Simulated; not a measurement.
# AlGaH (quartet): correlated methods under varied settings

What do other methods and options give for AlGaH (quartet) at this geometry, and how long do they take?

Method: the settings change from run to run; program: unnamed code, Gaussian basis.

23 further runs of the same task are left out: 2 for a known fault of the program, 7 that didn't finish, 14 set aside as unsound or not needed.

## Step 1: The geometry

The geometry is a PBE0/def2-TZVP stationary point (not a proven minimum). No spin-orbit coupling is included. The filled d shell of Ga may be among the frozen orbitals whatever the setting's name suggests; the logs give the count.

3 atoms, charge 0, spin multiplicity 4.

Atoms are counted from 1 here; the program's logs count them from 0.

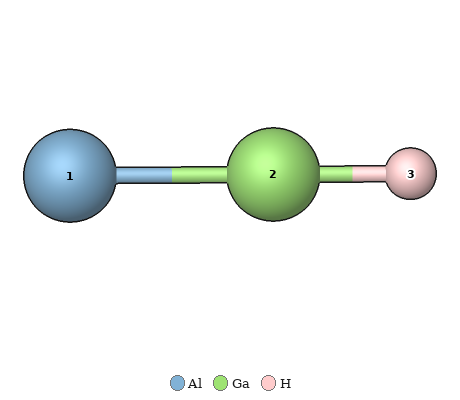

The geometry (aluminium light blue, gallium green, hydrogen pink); atoms are numbered from 1 in the order of the file.

## Step 2: MP2 on ROHF/STO-3G

in.yaml reads:

```yaml
crystal:
  periodic: [false, false, false]
  atoms:
    - {symbol: Al, position_ang: [0.000000, 0.000000, 2.058500]}
    - {symbol: Ga, position_ang: [0.000000, 0.000000, -0.249900]}
    - {symbol: H, position_ang: [0.000000, 0.000000, -1.808600]}
basis:
  gaussian: {orbitals: STO-3G}
magnetization: {spin_polarized: false, initial_magnetization: 3}
correlation: {method: mp2, electrons: outside_noble_gas}
accuracy: high
```

Launch:

```bash
$ dft run in.yaml --threads 1 --pin off --events-out ev --progress --plain --max-ram 2393MiB
```

What it wrote:

```text
Functional definition: HF
  name "HF"
  cite "Fock, Z. Phys. 61, 126 (1930) doi:10.1007/BF01340294"
  parent pbe
  exchange = exact_x
  correlation = 0
394 factors; integrals over basis functions are off by at most 1.3e-8 eV
mean field evaluation 1: about -58240.3318 eV, gradient 1.3e1 eV
mean field evaluation 2: about -58240.3530 eV, gradient 1.3e1 eV
mean field evaluation 4: about -58244.0875 eV, gradient 9.8e0 eV
mean field evaluation 8: about -58246.3652 eV, gradient 7.9e0 eV
mean field evaluation 16: about -58247.3224 eV, gradient 2.5e-2 eV
mean field evaluation 32: about -58247.0630 eV, gradient 3.5e-3 eV
mean field evaluation 64: about -58247.3097 eV, gradient 2.1e-1 eV
mean field evaluation 96: about -58247.2126 eV, gradient 6.9e-2 eV
mean field -58247.32254475 eV, -2140.5496220661 hartree, gradient 6.6e-9 eV, S^2 3.750000; 14 other end points of the search recorded, 0 dependent functions left out
mean field evaluation 128: about -58241.7440 eV, gradient 4.3e0 eV
mean field evaluation 160: about -58247.2606 eV, gradient 1.6e0 eV
mean field evaluation 192: about -58247.5098 eV, gradient 1.3e-3 eV
mean field evaluation 224: about -58247.4009 eV, gradient 9.9e-2 eV
19 core orbitals not correlated: weight in the atoms' cores, before any rotation towards them, 0.013 or more for the frozen orbitals, at most 0.012 for the correlated occupied ones
reference -58247.32254475 eV, -2140.5496220661 hartree; 5, 2 occupied and 4, 7 virtual orbitals, 394 factors
second order -0.66419812 eV of doubles, -0.09061502 eV of singles
Total energy: -58248.07735788 eV, -2140.5773609373 hartree
```

Run time: 1.8 s. Hardware: 1 thread of Arm Neoverse V1, shared host.

## Step 3: CCSD(T) on ROHF/STO-3G

Edit in.yaml of step 2 so:

```diff
@@ -7,5 +7,4 @@
 basis:
-  gaussian: {orbitals: STO-3G}
+  gaussian: {orbitals: STO-3G, fitting: {mean_field: def2-universal-jkfit}}
 magnetization: {spin_polarized: false, initial_magnetization: 3}
-correlation: {method: mp2, electrons: outside_noble_gas}
-accuracy: high
+correlation: {method: ccsd_t, electrons: outside_noble_gas}
```

The command is unchanged.

What it wrote (excerpt; [...] marks lines left out):

```text
Functional definition: HF
  name "HF"
  cite "Fock, Z. Phys. 61, 126 (1930) doi:10.1007/BF01340294"
  parent pbe
[...]
412 factors; integrals over basis functions are off by at most 1.6e-2 eV
[...]
mean field -58247.33474441 eV, -2140.5500703954 hartree, gradient 1.1e-6 eV, S^2 3.750000; 19 other end points of the search recorded, 0 dependent functions left out
[...]
determinant -58247.33474441 eV, -2140.5500703954 hartree, with singles and doubles -58248.43736119 eV, -2140.5905908149 hartree
determinant -58247.22306342 eV, -2140.5459661949 hartree, with singles and doubles -58248.17572363 eV, -2140.5809758120 hartree
determinant -58247.07521494 eV, -2140.5405328634 hartree, with singles and doubles -58248.20142226 eV, -2140.5819202190 hartree
determinant -58244.99673031 eV, -2140.4641499622 hartree, with singles and doubles -58246.49921206 eV, -2140.5193651481 hartree
[...]
determinant -58244.53457807 eV, -2140.4471661806 hartree, with singles and doubles -58246.09695963 eV, -2140.5045826437 hartree
determinant -58247.33474441 eV, -2140.5500703954 hartree, with singles and doubles -58248.43765487 eV, -2140.5906016073 hartree
determinant -58247.22306342 eV, -2140.5459661949 hartree, with singles and doubles -58248.17580550 eV, -2140.5809788205 hartree
determinant -58247.07521494 eV, -2140.5405328634 hartree, with singles and doubles -58248.20171448 eV, -2140.5819309578 hartree
19 core orbitals not correlated: weight in the atoms' cores, before any rotation towards them, 0.013 or more for the frozen orbitals, at most 0.012 for the correlated occupied ones
reference -58247.33474441 eV, -2140.5500703954 hartree; 5, 2 occupied and 4, 7 virtual orbitals, 412 factors
second order -0.60433082 eV of doubles, -0.09059762 eV of singles
cycle   1  -1.10290764 eV  change    2.8e-6 eV  update   2.0e-6
perturbative correction -0.00719237 eV, -0.0002643147 hartree
Total energy: -58248.44484441 eV, -2140.5908658181 hartree
```

Wall time 5 s (1 thread of Arm Neoverse V1, shared host).

From the report: correlation -1.1101 eV; T1 0.029; largest double amplitude 0.06.

## Step 4: CISD/def2-SVPD

in.yaml reads:

```yaml
crystal:
  periodic: [false, false, false]
  atoms:
    - {symbol: Al, position_ang: [0.000000, 0.000000, 2.058500]}
    - {symbol: Ga, position_ang: [0.000000, 0.000000, -0.249900]}
    - {symbol: H, position_ang: [0.000000, 0.000000, -1.808600]}
basis:
  gaussian: {orbitals: def2-SVPD}
magnetization: {spin_polarized: false, initial_magnetization: 3}
correlation: {active_space: {ras: {orbitals: [2, 3, 46], electrons: 7, max_holes: 2, max_particles: 2}, fixed_orbitals: true}}
scf: {lower_state_search: light}
output: {forces: true}
```

The command is unchanged.

What it wrote (excerpt; [...] marks lines left out):

```text
Functional definition: HF
  name "HF"
  cite "Fock, Z. Phys. 61, 126 (1930) doi:10.1007/BF01340294"
  parent pbe
[...]
654 factors; integrals over basis functions are off by at most 1.6e-3 eV
[...]
mean field -58922.18936027 eV, -2165.3505200957 hartree, gradient 3.0e-6 eV, S^2 3.750000; 4 other end points of the search recorded, 0 dependent functions left out
reference -58922.18936027 eV, -2165.3505200957 hartree; 24, 21 occupied and 46, 49 virtual orbitals, 654 factors
state -58925.13796683 eV, -2165.4588793879 hartree
[...]
Total energy: -58925.13796683 eV, -2165.4588793879 hartree
Atom 0 at     0.000000     0.000000     2.058500 Å, force     0.000000     0.000000     0.356113 eV/Å
Atom 1 at     0.000000     0.000000    -0.249900 Å, force    -0.000000    -0.000000    -0.156099 eV/Å
Atom 2 at     0.000000     0.000000    -1.808600 Å, force     0.000000    -0.000000    -0.200014 eV/Å
Dipole moment:     0.000000     0.000000     0.064995 e Å
```

It took 9.5 s on 1 thread of Arm Neoverse V1, shared host.

From the report: 31,085 determinants.

## Step 5: HF/6-31G

in.yaml reads:

```yaml
crystal:
  periodic: [false, false, false]
  atoms:
    - {symbol: Al, position_ang: [0.000000, 0.000000, 2.058500]}
    - {symbol: Ga, position_ang: [0.000000, 0.000000, -0.249900]}
    - {symbol: H, position_ang: [0.000000, 0.000000, -1.808600]}
basis:
  gaussian: {orbitals: 6-31G}
magnetization: {spin_polarized: true, initial_magnetization: 3}
hamiltonian: {xc: hf, pseudopotentials: {relativity: none}}
output: {forces: true, orbitals: {seedname: orbitals}}
```

Same command.

What it wrote (excerpt; [...] marks lines left out):

```text
Functional definition: HF
  name "HF"
  cite "Fock, Z. Phys. 61, 126 (1930) doi:10.1007/BF01340294"
  parent pbe
[...]
420 factors; integrals over basis functions are off by at most 5.8e-4 eV
[...]
mean field -58921.51639843 eV, -2165.3257892042 hartree, gradient 3.1e-5 eV, S^2 3.757396; 2 other end points of the search recorded, 0 dependent functions left out
[...]
reference -58921.51639843 eV, -2165.3257892042 hartree; 24, 21 occupied and 20, 23 virtual orbitals, 420 factors
Total energy: -58921.51639843 eV, -2165.3257892042 hartree
Atom 0 at     0.000000     0.000000     2.058500 Å, force     0.000000     0.000000     0.380722 eV/Å
Atom 1 at     0.000000     0.000000    -0.249900 Å, force    -0.000000    -0.000000    -0.316955 eV/Å
Atom 2 at     0.000000     0.000000    -1.808600 Å, force    -0.000000    -0.000000    -0.063767 eV/Å
Dipole moment:    -0.000000    -0.000000    -0.061776 e Å
```

It took 1.2 s on 1 thread of Arm Neoverse V1, shared host.

From the report: ⟨S²⟩ of the determinant 3.757 (pure quartet: 3.75).

## Step 6: CCSD on UHF/STO-3G

in.yaml reads:

```yaml
crystal:
  periodic: [false, false, false]
  atoms:
    - {symbol: Al, position_ang: [0.000000, 0.000000, 2.058500]}
    - {symbol: Ga, position_ang: [0.000000, 0.000000, -0.249900]}
    - {symbol: H, position_ang: [0.000000, 0.000000, -1.808600]}
basis:
  gaussian: {orbitals: STO-3G, fitting: {mean_field: def2-universal-jkfit}}
magnetization: {spin_polarized: true, initial_magnetization: 3}
hamiltonian: {pseudopotentials: {relativity: scalar}}
correlation: {method: ccsd, electrons: valence}
scf: {lower_state_search: full}
output: {forces: true}
```

The command is unchanged.

What it wrote (excerpt; [...] marks lines left out):

```text
Functional definition: HF
  name "HF"
  cite "Fock, Z. Phys. 61, 126 (1930) doi:10.1007/BF01340294"
  parent pbe
[...]
412 factors; integrals over basis functions are off by at most 1.6e-2 eV
[...]
mean field -58656.89272251 eV, -2155.6010484825 hartree, gradient 7.6e-6 eV, S^2 3.784069; 25 other end points of the search recorded, 0 dependent functions left out
determinant -58656.89272251 eV, -2155.6010484825 hartree, with singles and doubles -58658.48280611 eV, -2155.6594829767 hartree
determinant -58656.77980952 eV, -2155.5968990065 hartree, with singles and doubles -58658.36515609 eV, -2155.6551594185 hartree
determinant -58656.64250218 eV, -2155.5918530549 hartree, with singles and doubles -58658.24679573 eV, -2155.6508097555 hartree
determinant -58654.45272288 eV, -2155.5113801498 hartree, with singles and doubles -58656.32347572 eV, -2155.5801290488 hartree
[...]
determinant -58656.64250218 eV, -2155.5918530549 hartree, with singles and doubles -58658.24879716 eV, -2155.6508833065 hartree
14 core orbitals not correlated: weight in the atoms' cores, before any rotation towards them, 0.999 or more for the frozen orbitals, at most 0.001 for the correlated occupied ones
reference -58656.89272251 eV, -2155.6010484825 hartree; 10, 7 occupied and 4, 7 virtual orbitals, 412 factors
second order -0.96154608 eV of doubles, -0.00000000 eV of singles
cycle   1  -1.59065194 eV  change    4.1e-6 eV  update   4.5e-6
[...]
cycle  12  -1.59064832 eV  change   -8.9e-9 eV  update   5.0e-8
[...]
Total energy: -58658.48337084 eV, -2155.6595037302 hartree
Relativity: scalar
Atom 0 at     0.000000     0.000000     2.058500 Å, force     0.000000    -0.000000     3.052651 eV/Å
Atom 1 at     0.000000     0.000000    -0.249900 Å, force    -0.000000     0.000000    -3.445734 eV/Å
Atom 2 at     0.000000     0.000000    -1.808600 Å, force     0.000000    -0.000000     0.393083 eV/Å
Dipole moment:    -0.000000     0.000000     0.810140 e Å
```

Wall time 6.5 s (1 thread of Arm Neoverse V1, shared host).

From the report: ⟨S²⟩ of the determinant 3.784 (pure quartet: 3.75); correlation -1.5906 eV; T1 0.008; largest double amplitude 0.09.

## Step 7: HF/def2-mTZVP

in.yaml reads:

```yaml
crystal:
  periodic: [false, false, false]
  atoms:
    - {symbol: Al, position_ang: [0.000000, 0.000000, 2.058500]}
    - {symbol: Ga, position_ang: [0.000000, 0.000000, -0.249900]}
    - {symbol: H, position_ang: [0.000000, 0.000000, -1.808600]}
basis:
  gaussian: {orbitals: def2-mTZVP}
magnetization: {spin_polarized: false, initial_magnetization: 3}
hamiltonian: {xc: hf}
accuracy: high
output: {orbitals: {seedname: orbitals}}
```

Launched as before.

What it wrote:

```text
Functional definition: HF
  name "HF"
  cite "Fock, Z. Phys. 61, 126 (1930) doi:10.1007/BF01340294"
  parent pbe
  exchange = exact_x
  correlation = 0
1003 factors; integrals over basis functions are off by at most 4.3e-9 eV
mean field evaluation 1: about -58929.9271 eV, gradient 7.2e0 eV
mean field evaluation 2: about -58930.0127 eV, gradient 7.4e0 eV
mean field evaluation 4: about -58930.8660 eV, gradient 2.0e0 eV
mean field evaluation 8: about -58930.9885 eV, gradient 5.9e-1 eV
mean field evaluation 16: about -58931.0155 eV, gradient 6.9e-6 eV
mean field evaluation 32: about -58931.0093 eV, gradient 2.3e-1 eV
mean field -58931.01548347 eV, -2165.6748741406 hartree, gradient 2.2e-8 eV, S^2 3.750000; 1 other end points of the search recorded, 0 dependent functions left out
reference -58931.01548347 eV, -2165.6748741406 hartree; 24, 21 occupied and 37, 40 virtual orbitals, 1003 factors
Total energy: -58931.01548347 eV, -2165.6748741406 hartree
```

Wall time 1.7 s (1 thread of Arm Neoverse V1, shared host).

## Step 8: NEVPT2(3,5)/cc-pVDZ

Edit in.yaml of step 7 so:

```diff
@@ -7,6 +7,5 @@
 basis:
-  gaussian: {orbitals: def2-mTZVP}
+  gaussian: {orbitals: cc-pVDZ}
 magnetization: {spin_polarized: false, initial_magnetization: 3}
-hamiltonian: {xc: hf}
+correlation: {method: sc_nevpt2, electrons: valence, active_space: {window: {electrons: 3, orbitals: 5}}}
 accuracy: high
-output: {orbitals: {seedname: orbitals}}
```

Same command.

What it wrote:

```text
Functional definition: HF
  name "HF"
  cite "Fock, Z. Phys. 61, 126 (1930) doi:10.1007/BF01340294"
  parent pbe
  exchange = exact_x
  correlation = 0
982 factors; integrals over basis functions are off by at most 4.4e-9 eV
mean field evaluation 1: about -58929.2791 eV, gradient 6.3e0 eV
mean field evaluation 2: about -58929.2846 eV, gradient 6.3e0 eV
mean field evaluation 4: about -58930.1225 eV, gradient 1.2e0 eV
mean field evaluation 8: about -58930.2184 eV, gradient 2.9e-1 eV
mean field evaluation 16: about -58930.2239 eV, gradient 2.6e-8 eV
mean field -58930.22394290 eV, -2165.6457855612 hartree, gradient 2.6e-8 eV, S^2 3.750000; 2 other end points of the search recorded, 0 dependent functions left out
reference -58930.22394290 eV, -2165.6457855612 hartree; 24, 21 occupied and 26, 29 virtual orbitals, 982 factors
state -58930.39305539 eV, -2165.6520003304 hartree
state -58930.39305539 eV, -2165.6520003304 hartree; corrected -58933.19096105 eV, -2165.7548214669 hartree
Total energy: -58933.19096105 eV, -2165.7548214669 hartree
```

Run time: 6 s. Hardware: 1 thread of Arm Neoverse V1, shared host.

From the report: 4 determinants; active occupations 1.00, 0.98, 0.98, 0.02, 0.02.

## Step 9: MRCISD+Q(3,4)/STO-3G

in.yaml reads:

```yaml
crystal:
  periodic: [false, false, false]
  atoms:
    - {symbol: Al, position_ang: [0.000000, 0.000000, 2.058500]}
    - {symbol: Ga, position_ang: [0.000000, 0.000000, -0.249900]}
    - {symbol: H, position_ang: [0.000000, 0.000000, -1.808600]}
basis:
  gaussian: {orbitals: STO-3G}
magnetization: {spin_polarized: false, initial_magnetization: 3}
correlation: {method: fic_mrcisd_q, electrons: all, active_space: {window: {electrons: 3, orbitals: 4}}}
```

The command is unchanged.

What it wrote (excerpt; [...] marks lines left out):

```text
Functional definition: HF
  name "HF"
  cite "Fock, Z. Phys. 61, 126 (1930) doi:10.1007/BF01340294"
  parent pbe
[...]
277 factors; integrals over basis functions are off by at most 1.0e-4 eV
[...]
mean field -58247.32246246 eV, -2140.5496190420 hartree, gradient 2.9e-6 eV, S^2 3.750000; 14 other end points of the search recorded, 0 dependent functions left out
reference -58247.32246246 eV, -2140.5496190420 hartree; 24, 21 occupied and 4, 7 virtual orbitals, 277 factors
state -58247.32246246 eV, -2140.5496190420 hartree
contracted CI cycle   1: correlation 0.00000000 eV, 0.0000000000 hartree, residual 9.19e0 eV
contracted CI cycle   2: correlation -1.76961538 eV, -0.0650321656 hartree, residual 3.08e0 eV
contracted CI cycle   3: correlation -1.90344840 eV, -0.0699504386 hartree, residual 8.21e-1 eV
contracted CI cycle   4: correlation -1.91778224 eV, -0.0704771975 hartree, residual 3.15e-1 eV
[...]
contracted CI cycle   7: correlation -1.92031489 eV, -0.0705702706 hartree, residual 5.54e-2 eV
contracted CI cycle   8: correlation -1.92040596 eV, -0.0705736172 hartree, residual 4.99e-2 eV
contracted CI cycle   9: correlation -1.92047231 eV, -0.0705760555 hartree, residual 3.22e-2 eV
contracted CI cycle  10: correlation -1.92049364 eV, -0.0705768394 hartree, residual 1.71e-2 eV
contracted CI cycle  11: correlation -1.92050100 eV, -0.0705771099 hartree, residual 1.10e-2 eV
contracted CI cycle  12: correlation -1.92050377 eV, -0.0705772117 hartree, residual 6.04e-3 eV
contracted CI cycle  13: correlation -1.92050485 eV, -0.0705772513 hartree, residual 4.17e-3 eV
contracted CI cycle  14: correlation -1.92050523 eV, -0.0705772656 hartree, residual 2.09e-3 eV
state -58247.32246246 eV, -2140.5496190420 hartree; corrected -58249.39649968 eV, -2140.6258385042 hartree
WARN: 1 active orbitals are nearly empty or full. The corrections depend on them more than the energy does, and are more stable in an active space without them
Total energy: -58249.39649968 eV, -2140.6258385042 hartree
```

Run time: 2.3 s. Hardware: 1 thread of Arm Neoverse V1, shared host.

From the report: 2 determinants; active occupations 1.00, 1.00, 1.00, 0.00. The report marks this result as in doubt.

## Step 10: CISDT/6-31G

in.yaml reads:

```yaml
crystal:
  periodic: [false, false, false]
  atoms:
    - {symbol: Al, position_ang: [0.000000, 0.000000, 2.058500]}
    - {symbol: Ga, position_ang: [0.000000, 0.000000, -0.249900]}
    - {symbol: H, position_ang: [0.000000, 0.000000, -1.808600]}
basis:
  gaussian: {orbitals: 6-31G}
magnetization: {spin_polarized: false, initial_magnetization: 3}
correlation: {active_space: {ras: {orbitals: [2, 3, 20], electrons: 7, max_holes: 3, max_particles: 3}, fixed_orbitals: true}}
scf: {lower_state_search: off}
```

Same command.

What it wrote (excerpt; [...] marks lines left out):

```text
Functional definition: HF
  name "HF"
  cite "Fock, Z. Phys. 61, 126 (1930) doi:10.1007/BF01340294"
  parent pbe
[...]
420 factors; integrals over basis functions are off by at most 5.8e-4 eV
[...]
mean field -58921.47774907 eV, -2165.3243688661 hartree, gradient 3.8e-6 eV, S^2 3.750000; 0 other end points of the search recorded, 0 dependent functions left out
reference -58921.47774907 eV, -2165.3243688661 hartree; 24, 21 occupied and 20, 23 virtual orbitals, 420 factors
state -58923.37779031 eV, -2165.3941940940 hartree
Total energy: -58923.37779031 eV, -2165.3941940940 hartree
Checks for a lower state left out: stability, starts, cluster_reference, orbital_swaps, neighbouring_geometries, increment
```

It took 6.5 s on 1 thread of Arm Neoverse V1, shared host.

From the report: 84,857 determinants.

## Step 11: The runs in one table

 † marks a result that the program doubts.

```tsv
level	correlated	functions	energy (eV)	time
MP2 on ROHF/STO-3G	outside noble gas	28	-58248.0774	1.8 s
CCSD(T) on ROHF/STO-3G	outside noble gas	28	-58248.4448	5 s
CISD/def2-SVPD	outside noble gas	70	-58925.1380	9.5 s
HF/6-31G		44	-58921.5164	1.2 s
CCSD on UHF/STO-3G (relativity set)	valence	28	-58658.4834	6.5 s
HF/def2-mTZVP		61	-58931.0155	1.7 s
NEVPT2(3,5)/cc-pVDZ	valence	50	-58933.1910	6 s
MRCISD+Q(3,4)/STO-3G †	all	28	-58249.3965	2.3 s
CISDT/6-31G	outside noble gas	44	-58923.3778	6.5 s
```

## Step 12: Summary of results

| quantity | value |
| --- | --- |
| runs | 9 |
| quickest | HF/6-31G, 1.2 s |
| slowest | CISD/def2-SVPD, 9.5 s |

**Reading.** Total energies in different bases, with other cores or another treatment of relativity can't be set against each other. CISD/def2-SVPD took 8 times as long as HF/6-31G; the jobs differ in more than the method.
